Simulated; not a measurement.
# GaP: a line through an energy map

How does the energy of GaP (P6_3mc, No. 186; 4 atoms in the cell) vary with lattice constant c, at lattice constant a (and b) = 3.920 Å?

Method: DFT PBE, scalar-relativistic, plane waves, PAW.

20 further runs of the same task are left out: 20 set aside as unsound or not needed.

## (1) The system as given

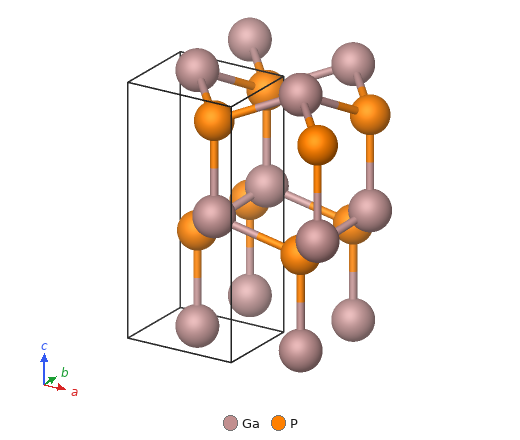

Start, viewed slightly off an axis; gallium pink, phosphorus orange. 2×2×1 cells are drawn. Atoms on the faces are drawn again on the opposite ones.

Coordinates:

```cif
data_structure
_symmetry_space_group_name_H-M 'P 1'
_symmetry_Int_Tables_number 1
_cell_length_a 3.8815
_cell_length_b 3.8815
_cell_length_c 6.3943
_cell_angle_alpha 90.000
_cell_angle_beta 90.000
_cell_angle_gamma 120.000
_cell_volume 83.43
loop_
_atom_site_label
_atom_site_type_symbol
_atom_site_fract_x
_atom_site_fract_y
_atom_site_fract_z
_atom_site_occupancy
Ga1 Ga 0.66667 0.33333 0.49995 1
Ga2 Ga 0.33333 0.66667 0.99995 1
P1 P 0.66667 0.33333 0.87405 1
P2 P 0.33333 0.66667 0.37405 1
```

It goes back to an entry of the Materials Project, which need not be the stable form.

This cell was relaxed beforehand with the same method: volume 20.86 Å³/atom, gap on the mesh 1.29 eV.

## (2) What is varied

The energy is mapped over the lattice constants a and c of the conventional cell.

The axes are (1) lattice constant a (and b): 7 values from 3.765 to 3.998 Å; (2) lattice constant c: 7 values from 5.627 to 7.162 Å.

Nothing else is relaxed (fractional coordinates fixed). Energies count from the relaxed crystal. Points are written as (first, second).

## (3) Point (3.920 Å, 5.627 Å)

Input file input.yaml:

```yaml
crystal:
  lattice:
    - [3.9203, 0.0, 0.0]
    - [-1.96015, 3.3950793905, 0.0]
    - [0.0, 0.0, 5.627]
  atoms:
    - { symbol: Ga, position: [0.6666666667, 0.3333333333, 0.4999502684] }
    - { symbol: Ga, position: [0.3333333333, 0.6666666667, 0.9999502684] }
    - { symbol: P, position: [0.6666666667, 0.3333333333, 0.8740497316] }
    - { symbol: P, position: [0.3333333333, 0.6666666667, 0.3740497316] }
basis:
  ecutwfc: 420
kpoints:
  mp_grid: { grid: [9, 9, 4] }
hamiltonian:
  xc: pbe
  pseudopotentials: { kind: paw, paw: { folder: soft_1 } }
scf:
  occupations: { method: gaussian, width: 0.05 }
output:
  forces: true
  stress: true
  eigenvalues: true
```

On the command line:

```sh
dft run input.yaml --threads 1 --pin off --max-ram 2048MiB --backend cpu --events-out ev --progress --plain --runs-dir out
```

What it wrote (excerpt; [...] marks lines left out):

```text
Warning: RAYON_NUM_THREADS=1 ignored (pool sized by the plan → 1); use --threads N
[...]
Pseudopotentials: kind: paw
Pseudopotential: Ga, paw, valence charge 13, recommended cutoff 420 eV (normal), <dir>
Pseudopotential: P, paw, valence charge 5, recommended cutoff 420 eV (normal), <dir>
Functional definition: PBE
[...]
Crystal: 4 atoms, lattice volume = 74.894 Å³
Basis set: ecut = 420 eV, 1483 PW (Γ), exchange–correlation on 54×54×80 points (8 copies of the dense FFT grid, shifted against one another)
Bands: 22, of which v1, the nominal top of the filled ones, is band 18 counted from 1 (17 counted from 0)
Symmetry: 12 space group operations
Space group: P63mc (ITA 186), of the structure as read, at distance tolerance 4.2e-5 Å
k-points: 36 of 324 (time reversal used)
[...]
SCF iter   1: F=—  HF=-9078.447908 eV  |F-HF|=—  |Δ(HF+E_count)|=         —  Δρ=5.05e-2  dr2=1.77e0  ethr=3.10e-3  ⟨swp⟩=6.8  Hψ=4254  notcnv=0
[...]
SCF iter   8: F=-9077.995086 eV  HF=-9077.995086 eV  |F-HF|=2.56e-8  |Δ(HF+E_count)|=   4.77e-6  Δρ=6.39e-6  dr2=3.07e-8  ethr=2.78e-10  ⟨swp⟩=6.2  Hψ=4650  notcnv=0
[...]
SCF converged after 8 iterations
Free energy (F): -9077.995086 eV
[...]
E sigma→0 (E₀):  -9077.995084 eV
Entropy (-TS):   -0.000003 eV (-0.001 meV/atom)
Fermi energy:    8.252008 eV
[...]
--- Forces (eV/Å), atoms counted from 1 ---
  atom   1  Ga     0.00000000    -0.00000000    -2.58751705
  atom   2  Ga     0.00000000     0.00000000    -2.58751705
  atom   3  P     -0.00000000     0.00000000     2.58753406
  atom   4  P     -0.00000000    -0.00000000     2.58753406
[...]
--- Stress (GPa, compression-positive) ---
        0.627280      -0.000000       0.000000
        0.000000       0.627280       0.000000
        0.000000       0.000000      41.924096
  P = ⅓ Tr σ = 14.3929 GPa (143.929 kbar)
--- Band table (eV; the first three rows and the last of 36) ---
  k-point 0: bands = ["-6.8803", "-6.7547", "-6.6269", "-6.6269", "-6.5870", "-6.5870", "-6.5479", "-6.5479", "-6.5154", "-6.5154", "-5.0459", "-1.8305", "0.8703", "6.0865", "6.0865", "8.0852", "8.1417", "8.1417", "8.3549", "10.5792", "11.1655", "11.1655"]
[...]
```

It took 13 s on 1 thread of Arm Neoverse N1, shared host; peak memory 0.35 GiB.

That is 274 meV/atom from the zero.

## (4) Grid point (3.920 Å, 5.883 Å)

Edit input.yaml of step 3 so:

```diff
@@ -4,3 +4,3 @@
     - [-1.96015, 3.3950793905, 0.0]
-    - [0.0, 0.0, 5.627]
+    - [0.0, 0.0, 5.8827]
   atoms:
```

On the command line:

```sh
dft run input.yaml --threads 1 --pin off --max-ram 2048MiB --backend cpu --events-out ev --progress --plain --runs-dir out
```

What it wrote (excerpt; [...] marks lines left out):

```text
Warning: RAYON_NUM_THREADS=1 ignored (pool sized by the plan → 1); use --threads N
[...]
[... 4 set-up lines as earlier in the session ...]
[...]
Crystal: 4 atoms, lattice volume = 78.297 Å³
Basis set: ecut = 420 eV, 1519 PW (Γ), exchange–correlation on 54×54×80 points (8 copies of the dense FFT grid, shifted against one another)
Bands: 22, of which v1, the nominal top of the filled ones, is band 18 counted from 1 (17 counted from 0)
[... 1 set-up line as earlier in the session ...]
Space group: P63mc (ITA 186), of the structure as read, at distance tolerance 4.3e-5 Å
k-points: 36 of 324 (time reversal used)
[...]
SCF iter   1: F=—  HF=-9079.038652 eV  |F-HF|=—  |Δ(HF+E_count)|=         —  Δρ=4.83e-2  dr2=1.57e0  ethr=3.10e-3  ⟨swp⟩=6.7  Hψ=4191  notcnv=0
[...]
SCF iter   8: F=-9078.668216 eV  HF=-9078.668216 eV  |F-HF|=5.04e-8  |Δ(HF+E_count)|=   4.95e-6  Δρ=6.35e-6  dr2=3.15e-8  ethr=2.78e-10  ⟨swp⟩=6.1  Hψ=4636  notcnv=0
[...]
SCF converged after 8 iterations
Free energy (F): -9078.668216 eV
[...]
E sigma→0 (E₀):  -9078.668216 eV
Fermi energy:    7.846103 eV
[...]
--- Forces (eV/Å), atoms counted from 1 ---
  atom   1  Ga     0.00000000    -0.00000000    -1.30161776
  atom   2  Ga    -0.00000000    -0.00000000    -1.30161776
  atom   3  P     -0.00000000     0.00000000     1.30164184
  atom   4  P      0.00000000     0.00000000     1.30164184
[...]
--- Stress (GPa, compression-positive) ---
       -0.474988       0.000000      -0.000000
        0.000000      -0.474988       0.000000
       -0.000000       0.000000      22.576654
  P = ⅓ Tr σ = 7.2089 GPa (72.089 kbar)
--- Band table (eV; the first three rows and the last of 36) ---
[... band rows left out ...]
[...]
```

Wall time 12 s (1 thread of Arm Neoverse N1, shared host); peak memory 0.31 GiB.

Energy on the map's scale: 106 meV/atom.

## (5) The run at (3.920 Å, 6.138 Å)

Edit input.yaml of step 4 so:

```diff
@@ -4,3 +4,3 @@
     - [-1.96015, 3.3950793905, 0.0]
-    - [0.0, 0.0, 5.8827]
+    - [0.0, 0.0, 6.1385]
   atoms:
```

On the command line:

```sh
dft run input.yaml --threads 1 --pin off --max-ram 2048MiB --backend cpu --events-out ev --progress --plain --runs-dir out
```

What it wrote (excerpt; [...] marks lines left out):

```text
[...]
SCF converged after 8 iterations
Free energy (F): -9078.995239 eV
[...]
E sigma→0 (E₀):  -9078.995239 eV
Fermi energy:    7.469505 eV
[...]
--- Forces (eV/Å), atoms counted from 1 ---
  atom   1  Ga     0.00000000    -0.00000000    -0.51129602
  atom   2  Ga     0.00000000     0.00000000    -0.51129602
  atom   3  P      0.00000000     0.00000000     0.51129801
  atom   4  P     -0.00000000    -0.00000000     0.51129801
[...]
--- Stress (GPa, compression-positive) ---
       -1.307474      -0.000000       0.000000
        0.000000      -1.307474       0.000000
        0.000000       0.000000       9.024537
  P = ⅓ Tr σ = 2.1365 GPa (21.365 kbar)
--- Band table (eV; the first three rows and the last of 36) ---
  k-point 0: bands = ["-7.6715", "-7.5812", "-7.5568", "-7.5568", "-7.5399", "-7.5399", "-7.4831", "-7.4831", "-7.4588", "-7.4588", "-5.4837", "-3.1637", "0.3006", "5.5820", "5.5820", "6.9461", "7.0248", "7.0248", "7.9123", "8.8810", "10.4731", "10.4731"]
[...]
```

Wall time 13 s (1 thread of Arm Neoverse N1, shared host); peak memory 0.31 GiB.

Energy on the map's scale: 24 meV/atom.

## (6) Grid point (3.920 Å, 6.650 Å)

Edit input.yaml of step 5 so:

```diff
@@ -4,3 +4,3 @@
     - [-1.96015, 3.3950793905, 0.0]
-    - [0.0, 0.0, 6.1385]
+    - [0.0, 0.0, 6.65]
   atoms:
```

On the command line:

```sh
dft run input.yaml --threads 1 --pin off --max-ram 2048MiB --backend cpu --events-out ev --progress --plain --runs-dir out
```

What it wrote (excerpt; [...] marks lines left out):

```text
Warning: RAYON_NUM_THREADS=1 ignored (pool sized by the plan → 1); use --threads N
[...]
[... 4 set-up lines as earlier in the session ...]
[...]
Crystal: 4 atoms, lattice volume = 88.510 Å³
Basis set: ecut = 420 eV, 1763 PW (Γ), exchange–correlation on 54×54×90 points (8 copies of the dense FFT grid, shifted against one another)
Bands: 22, of which v1, the nominal top of the filled ones, is band 18 counted from 1 (17 counted from 0)
[... 1 set-up line as earlier in the session ...]
Space group: P63mc (ITA 186), of the structure as read, at distance tolerance 4.5e-5 Å
k-points: 36 of 324 (time reversal used)
[...]
SCF iter   1: F=—  HF=-9079.268217 eV  |F-HF|=—  |Δ(HF+E_count)|=         —  Δρ=4.33e-2  dr2=1.32e0  ethr=3.10e-3  ⟨swp⟩=6.7  Hψ=4132  notcnv=0
[...]
SCF iter   8: F=-9079.004022 eV  HF=-9079.004022 eV  |F-HF|=8.10e-8  |Δ(HF+E_count)|=   4.81e-6  Δρ=6.29e-6  dr2=3.12e-8  ethr=2.78e-10  ⟨swp⟩=5.9  Hψ=4717  notcnv=0
[...]
SCF converged after 8 iterations
Free energy (F): -9079.004022 eV
[...]
E sigma→0 (E₀):  -9079.004022 eV
Fermi energy:    6.621544 eV
[...]
--- Forces (eV/Å), atoms counted from 1 ---
  atom   1  Ga     0.00000000    -0.00000000     0.10932088
  atom   2  Ga    -0.00000000     0.00000000     0.10932088
  atom   3  P      0.00000000     0.00000000    -0.10933253
  atom   4  P     -0.00000000    -0.00000000    -0.10933253
[...]
--- Stress (GPa, compression-positive) ---
       -2.472058       0.000000       0.000000
        0.000000      -2.472058      -0.000000
        0.000000       0.000000      -6.571191
  P = ⅓ Tr σ = -3.8384 GPa (-38.384 kbar)
--- Band table (eV; the first three rows and the last of 36) ---
[... band rows left out ...]
[...]
```

It took 14 s on 1 thread of Arm Neoverse N1, shared host; peak memory 0.32 GiB.

Energy on the map's scale: 22 meV/atom.

## (7) Point (3.920 Å, 6.906 Å)

Edit input.yaml of step 6 so:

```diff
@@ -4,3 +4,3 @@
     - [-1.96015, 3.3950793905, 0.0]
-    - [0.0, 0.0, 6.65]
+    - [0.0, 0.0, 6.9058]
   atoms:
```

On the command line:

```sh
dft run input.yaml --threads 1 --pin off --max-ram 2048MiB --backend cpu --events-out ev --progress --plain --runs-dir out
```

What it wrote (excerpt; [...] marks lines left out):

```text
[...]
SCF converged after 8 iterations
Free energy (F): -9078.817911 eV
[...]
E sigma→0 (E₀):  -9078.817911 eV
Fermi energy:    6.019721 eV
[...]
--- Forces (eV/Å), atoms counted from 1 ---
  atom   1  Ga     0.00000000    -0.00000000     0.11567793
  atom   2  Ga     0.00000000     0.00000000     0.11567793
  atom   3  P      0.00000000     0.00000000    -0.11568770
  atom   4  P      0.00000000    -0.00000000    -0.11568770
[...]
--- Stress (GPa, compression-positive) ---
       -2.882889       0.000000       0.000000
        0.000000      -2.882889       0.000000
        0.000000       0.000000     -10.635236
  P = ⅓ Tr σ = -5.4670 GPa (-54.670 kbar)
--- Band table (eV; the first three rows and the last of 36) ---
  k-point 0: bands = ["-8.8481", "-8.8108", "-8.8104", "-8.8104", "-8.8019", "-8.8019", "-8.7487", "-8.7487", "-8.7406", "-8.7406", "-6.0520", "-4.6891", "-0.3022", "4.8844", "4.8844", "5.3187", "5.7086", "5.7086", "6.3281", "7.2645", "9.2926", "9.6527"]
[...]
```

It took 16 s on 1 thread of Arm Neoverse N1, shared host; peak memory 0.33 GiB.

On the map this point reads 68 meV/atom.

## (8) Grid point (3.920 Å, 7.162 Å)

Edit input.yaml of step 7 so:

```diff
@@ -4,3 +4,3 @@
     - [-1.96015, 3.3950793905, 0.0]
-    - [0.0, 0.0, 6.9058]
+    - [0.0, 0.0, 7.1616]
   atoms:
```

On the command line:

```sh
dft run input.yaml --threads 1 --pin off --max-ram 2048MiB --backend cpu --events-out ev --progress --plain --runs-dir out
```

What it wrote (excerpt; [...] marks lines left out):

```text
[...]
SCF converged after 8 iterations
Free energy (F): -9078.563204 eV
[...]
E sigma→0 (E₀):  -9078.563204 eV
Entropy (-TS):   -0.000000 eV (-0.000 meV/atom)
Fermi energy:    5.498246 eV
[...]
--- Forces (eV/Å), atoms counted from 1 ---
  atom   1  Ga     0.00000000    -0.00000000    -0.00188770
  atom   2  Ga     0.00000000     0.00000000    -0.00188770
  atom   3  P     -0.00000000     0.00000000     0.00188104
  atom   4  P     -0.00000000    -0.00000000     0.00188104
[...]
--- Stress (GPa, compression-positive) ---
       -3.208861       0.000000       0.000000
        0.000000      -3.208861      -0.000000
        0.000000      -0.000000     -13.117313
  P = ⅓ Tr σ = -6.5117 GPa (-65.117 kbar)
--- Band table (eV; the first three rows and the last of 36) ---
  k-point 0: bands = ["-9.2147", "-9.1884", "-9.1835", "-9.1835", "-9.1762", "-9.1762", "-9.1270", "-9.1270", "-9.1222", "-9.1222", "-6.2331", "-5.0979", "-0.4732", "4.6687", "4.6687", "4.7220", "5.3496", "5.3496", "5.6413", "7.0523", "8.7928", "9.4148"]
[...]
```

Run time: 14 s. Hardware: 1 thread of Arm Neoverse N1, shared host; peak memory 0.32 GiB.

That is 132 meV/atom from the zero.

## (9) The line in numbers

```
lattice constant c (Å)  step  energy (meV/atom)  slope (meV/atom per Å)  pressure (GPa)  band gap on the k-mesh (eV)  largest force on an atom (eV/Å)
                 5.627     3                274                    −871            14.4                         0.21                             2.59
                 5.883     4                106                    −469             7.2                         0.57                             1.30
                 6.138     5                 24                    −187             2.1                         0.89                             0.51
                 6.394     –                2.6                       6            −1.4                         1.15                             0.07
                 6.650     6                 22                     136            −3.8                         1.03                             0.11
                 6.906     7                 68                     221            −5.5                         0.62                             0.12
                 7.162     8                132                     272            −6.5                         0.29                             0.00
```

Energies count from the relaxed crystal. Rows without a step come from runs not printed here or follow by symmetry. Slopes come from the forces (and the stress, where the cell changes), not from differences of energies.

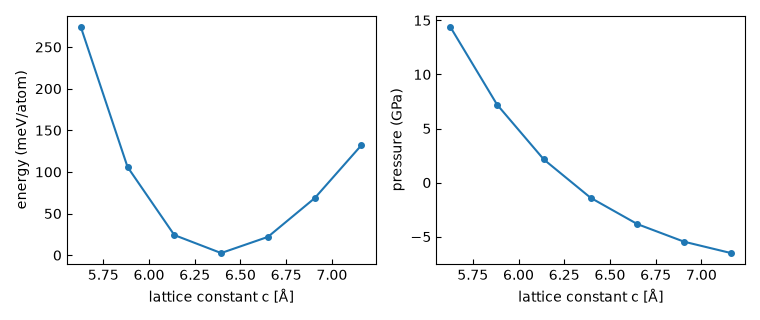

Energy and pressure along the line.

The lowest point of the line is at 6.394 Å, 2.6 meV/atom from the zero. A fit to energies and slopes at the lowest point and its two neighbours puts the minimum at 6.3840 Å, with a curvature of about 630 meV/atom per Å². The well is lopsided: two grid steps out, the energy rises by 103 meV/atom towards smaller values and 66 meV/atom towards larger ones. The highest point computed, at 5.627 Å, lies 272 meV/atom above the lowest. This is one cut through a surface in two coordinates; the map's lowest point lies off it. The gap on the mesh closes on part of the grid.

The gaps are Kohn-Sham values of a semilocal functional, not quasiparticle or optical gaps. Such gaps usually fall short of the measured ones.
